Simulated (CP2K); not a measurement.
# BLYP-D3(BJ)/DZVP-MOLOPT-SR-GTH (core potential) run of CBr2F2 (dibromodifluoromethane)

What is the vertical singlet–triplet gap of CBr2F2 (dibromodifluoromethane) at BLYP-D3(BJ)/DZVP-MOLOPT-SR-GTH (core potential)? 

The calculation is run with CP2K 2026.2.

**Measured values to compare with.**

From NIST CCCBDB, for the gas: dipole moment 0.66 D.

The results are compared with them further down.

## Step 1: The molecule

CBr2F2: 5 atoms, total charge 0, spin state singlet. As SMILES, `FC(F)(Br)Br`. The shape is that of a PBE0-D4/def2-TZVP optimisation.

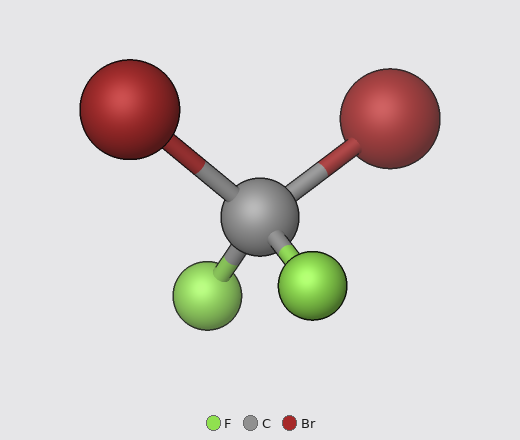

Viewed from a chosen angle; fluorine green, carbon grey, bromine red.

## Step 2: A single-point energy at BLYP-D3(BJ)/DZVP-MOLOPT-SR-GTH (core potential)

Contents of molecule.xyz:

```xyz
5

F     -0.970400    -0.113400     0.986300
C      0.004800    -0.087600     0.090900
F      0.914800    -0.981400     0.446600
Br    -0.709300    -0.561200    -1.642100
Br     0.810000     1.669900     0.077000
```

Contents of calc.inp:

```
&GLOBAL
   PROJECT_NAME calc
   RUN_TYPE ENERGY
   PRINT_LEVEL MEDIUM
&END GLOBAL
&FORCE_EVAL
   METHOD Quickstep
   &DFT
      BASIS_SET_FILE_NAME BASIS_MOLOPT
      POTENTIAL_FILE_NAME GTH_POTENTIALS
      &QS
         METHOD GPW
         EPS_DEFAULT 1.0E-10
      &END QS
      &MGRID
         CUTOFF 400
         REL_CUTOFF 50
         NGRIDS 4
      &END MGRID
      &POISSON
         PERIODIC NONE
         POISSON_SOLVER MULTIPOLE
      &END POISSON
      &SCF
         SCF_GUESS ATOMIC
         EPS_SCF 1.0E-06
         MAX_SCF 30
         &OT
            MINIMIZER DIIS
            PRECONDITIONER FULL_SINGLE_INVERSE
         &END OT
         &OUTER_SCF
            EPS_SCF 1.0E-06
            MAX_SCF 10
         &END OUTER_SCF
      &END SCF
      &XC
         &XC_FUNCTIONAL BLYP
         &END XC_FUNCTIONAL
         &VDW_POTENTIAL
            POTENTIAL_TYPE PAIR_POTENTIAL
            &PAIR_POTENTIAL
               TYPE DFTD3(BJ)
               PARAMETER_FILE_NAME dftd3.dat
               REFERENCE_FUNCTIONAL BLYP
               R_CUTOFF 15
            &END PAIR_POTENTIAL
         &END VDW_POTENTIAL
      &END XC
      &PRINT
         &MOMENTS
            PERIODIC F
            REFERENCE COM
            MAX_MOMENT 1
         &END MOMENTS
         &MO_CUBES
            NLUMO 1
            NHOMO -1
            WRITE_CUBE F
         &END MO_CUBES
         &HIRSHFELD OFF
         &END HIRSHFELD
      &END PRINT
   &END DFT
   &SUBSYS
      &CELL
         ABC 8.9 9.7 9.6
         PERIODIC NONE
      &END CELL
      &TOPOLOGY
         COORD_FILE_NAME molecule.xyz
         COORD_FILE_FORMAT XYZ
         &CENTER_COORDINATES
         &END CENTER_COORDINATES
      &END TOPOLOGY
      &KIND F
         BASIS_SET DZVP-MOLOPT-SR-GTH-q7
         POTENTIAL GTH-BLYP-q7
      &END KIND
      &KIND C
         BASIS_SET DZVP-MOLOPT-SR-GTH-q4
         POTENTIAL GTH-BLYP-q4
      &END KIND
      &KIND Br
         BASIS_SET DZVP-MOLOPT-SR-GTH-q7
         POTENTIAL GTH-BLYP-q7
      &END KIND
   &END SUBSYS
&END FORCE_EVAL
```

On the command line:

```
$ OMP_NUM_THREADS=1 cp2k.psmp -i calc.inp > calc.out 2>&1
```

Log, shortened:

```text
CP2K| version string:                                       CP2K version 2026.2
[...]
 GLOBAL| Method name                                                        CP2K
[...]
 GLOBAL| Run type                                                         ENERGY
[...]
 DFT| Spin restricted Kohn-Sham (RKS) calculation                            RKS
 DFT| Multiplicity                                                             1
[...]
 DFT| Charge                                                                   0
[...]
 FUNCTIONAL| BECKE88:
 FUNCTIONAL| LYP:
[...]
 QS| Method:                                                                 GPW
[...]
 QS| Density cutoff [a.u.]:                                                200.0
[...]
 QS| Relative density cutoff [a.u.]:                                        25.0
[...]
                             - Atoms:                                          5
[...]
                             - Spherical basis functions:                     65
[...]
 Number of electrons:                                                         32
[...]
     1 OT DIIS     0.80E-01    0.5     0.14339191       -78.7370730869 -7.87E+01
[...]
    29 OT DIIS     0.80E-01    0.6     0.00000094       -80.8667414938 -1.53E-10
  *** SCF run converged in    29 steps ***
[...]
  Overlap energy of the core charge distribution:               0.00000003067302
  Self energy of the core charge distribution:               -197.92173797332757
  Core Hamiltonian energy:                                     52.94267622273767
  Hartree energy:                                              80.25883624156802
  Exchange-correlation energy:                                -16.13579363349435
  Dispersion energy:                                           -0.01072238193159
  Total energy:                                               -80.86674149377480
[...]
                     Mulliken Population Analysis
 #  Atom  Element  Kind  Atomic population                           Net charge
       1     F        1          7.060808                             -0.060808
       2     C        2          3.855981                              0.144019
       3     F        1          7.061140                             -0.061140
       4     Br       3          7.011344                             -0.011344
       5     Br       3          7.010727                             -0.010727
 # Total charge                             32.000000                 -0.000000
[...]
  Dipole moment [Debye]
    X=  0.1878250E-01 Y=  0.2635425E+00 Z= -0.3451129E+00  Total=      0.4346382
[...]
 HOMO - LUMO gap [eV] :    4.573836
 ENERGY| Total FORCE_EVAL ( QS ) energy [hartree]            -80.866741493774796
[...]
```

It took 17 s on 1 thread of Arm Neoverse V2, shared host; peak memory 0.69 GiB.

## Step 3: The triplet, same level

molecule.xyz is that of step 2.

Contents of calc.inp:

```
&GLOBAL
 PROJECT calc
 RUN_TYPE ENERGY
 PRINT_LEVEL MEDIUM
&END GLOBAL
&FORCE_EVAL
 METHOD QUICKSTEP
 &DFT
  BASIS_SET_FILE_NAME BASIS_MOLOPT
  POTENTIAL_FILE_NAME GTH_POTENTIALS
  MULTIPLICITY 3
  UKS T
  &QS
   METHOD GPW
   EPS_DEFAULT 1.0E-10
  &END QS
  &MGRID
   CUTOFF 400
   REL_CUTOFF 50
   NGRIDS 4
  &END MGRID
  &POISSON
   PERIODIC NONE
   POISSON_SOLVER MULTIPOLE
  &END POISSON
  &SCF
   SCF_GUESS ATOMIC
   EPS_SCF 1.0E-06
   MAX_SCF 50
   &OT
    MINIMIZER DIIS
    PRECONDITIONER FULL_ALL
   &END OT
   &OUTER_SCF
    EPS_SCF 1.0E-06
    MAX_SCF 10
   &END OUTER_SCF
  &END SCF
  &XC
   &XC_FUNCTIONAL BLYP
   &END XC_FUNCTIONAL
   &VDW_POTENTIAL
    POTENTIAL_TYPE PAIR_POTENTIAL
    &PAIR_POTENTIAL
     TYPE DFTD3(BJ)
     PARAMETER_FILE_NAME dftd3.dat
     REFERENCE_FUNCTIONAL BLYP
     R_CUTOFF 15
    &END PAIR_POTENTIAL
   &END VDW_POTENTIAL
  &END XC
  &PRINT
   &MOMENTS
    PERIODIC F
    REFERENCE COM
    MAX_MOMENT 1
   &END MOMENTS
   &MO_CUBES
    NLUMO 5
    NHOMO -1
    WRITE_CUBE F
   &END MO_CUBES
   &HIRSHFELD OFF
   &END HIRSHFELD
  &END PRINT
 &END DFT
 &SUBSYS
  &CELL
   ABC 8.9 9.7 9.6
   PERIODIC NONE
  &END CELL
  &TOPOLOGY
   COORD_FILE_NAME molecule.xyz
   COORD_FILE_FORMAT XYZ
   &CENTER_COORDINATES
   &END CENTER_COORDINATES
  &END TOPOLOGY
  &KIND F
   BASIS_SET DZVP-MOLOPT-SR-GTH-q7
   POTENTIAL GTH-BLYP-q7
  &END KIND
  &KIND C
   BASIS_SET DZVP-MOLOPT-SR-GTH-q4
   POTENTIAL GTH-BLYP-q4
  &END KIND
  &KIND Br
   BASIS_SET DZVP-MOLOPT-SR-GTH-q7
   POTENTIAL GTH-BLYP-q7
  &END KIND
 &END SUBSYS
&END FORCE_EVAL
```

On the command line:

```
$ OMP_NUM_THREADS=1 cp2k.psmp calc.inp > calc.out
```

Log, shortened:

```text
CP2K| version string:                                       CP2K version 2026.2
[...]
 GLOBAL| Method name                                                        CP2K
[...]
 GLOBAL| Run type                                                         ENERGY
[...]
 DFT| Spin unrestricted (spin-polarized) Kohn-Sham calculation               UKS
 DFT| Multiplicity                                                             3
[...]
 DFT| Charge                                                                   0
[...]
 FUNCTIONAL| BECKE88:
 FUNCTIONAL| LYP:
[...]
 QS| Method:                                                                 GPW
[...]
 QS| Density cutoff [a.u.]:                                                200.0
[...]
 QS| Relative density cutoff [a.u.]:                                        25.0
[...]
                             - Atoms:                                          5
[...]
                             - Spherical basis functions:                     65
[...]
 Number of electrons:                                                         17
[...]
     1 OT DIIS     0.15E+00    1.0     0.07946247       -78.7628077433 -7.88E+01
[...]
    13 OT DIIS     0.15E+00    1.1     0.00000080       -80.7010939538 -3.82E-09
  *** SCF run converged in    13 steps ***
[...]
  Overlap energy of the core charge distribution:               0.00000003067302
  Self energy of the core charge distribution:               -197.92173797332757
  Core Hamiltonian energy:                                     53.26849026075472
  Hartree energy:                                              80.13937081512991
  Exchange-correlation energy:                                -16.17649470512076
  Dispersion energy:                                           -0.01072238193159
  Total energy:                                               -80.70109395382225
[...]
  Dipole moment [Debye]
    X=  0.1316260E-01 Y=  0.1967838E+00 Z= -0.2685535E+00  Total=      0.3331938
[...]
 HOMO - LUMO gap [eV] :    0.328108
 ENERGY| Total FORCE_EVAL ( QS ) energy [hartree]            -80.701093953822252
[...]
```

Run time: 2.1 min. Hardware: 1 thread of Arm Neoverse V2, shared host; peak memory 0.88 GiB.

## Step 4: What came out

Level: BLYP-D3(BJ)/DZVP-MOLOPT-SR-GTH (core potential).

| quantity | value |
| --- | --- |
| singlet: total energy | -80.86674 Eh |
| singlet: dipole moment | 0.43 D |
| singlet: HOMO energy | -6.95 eV |
| singlet: LUMO energy | -2.38 eV |
| singlet: HOMO–LUMO gap | 4.57 eV |
| singlet: dispersion energy | -28.15 kJ/mol |
| triplet: total energy | -80.70109 Eh |
| triplet: dipole moment | 0.33 D |
| triplet: HOMO energy (highest over α and β) | -2.42 eV |
| triplet: dispersion energy | -28.15 kJ/mol |
| triplet: ⟨S²⟩ | 2.003 |
| vertical energy of the triplet above the singlet | 4.507 eV |

What this shows: At this shape the triplet lies 4.51 eV (104 kcal/mol) above the singlet. At BLYP-D3(BJ)/DZVP-MOLOPT-SR-GTH: The measured dipole moment is 0.66 D (NIST CCCBDB); the computed value is 0.23 D (34 %) too low.
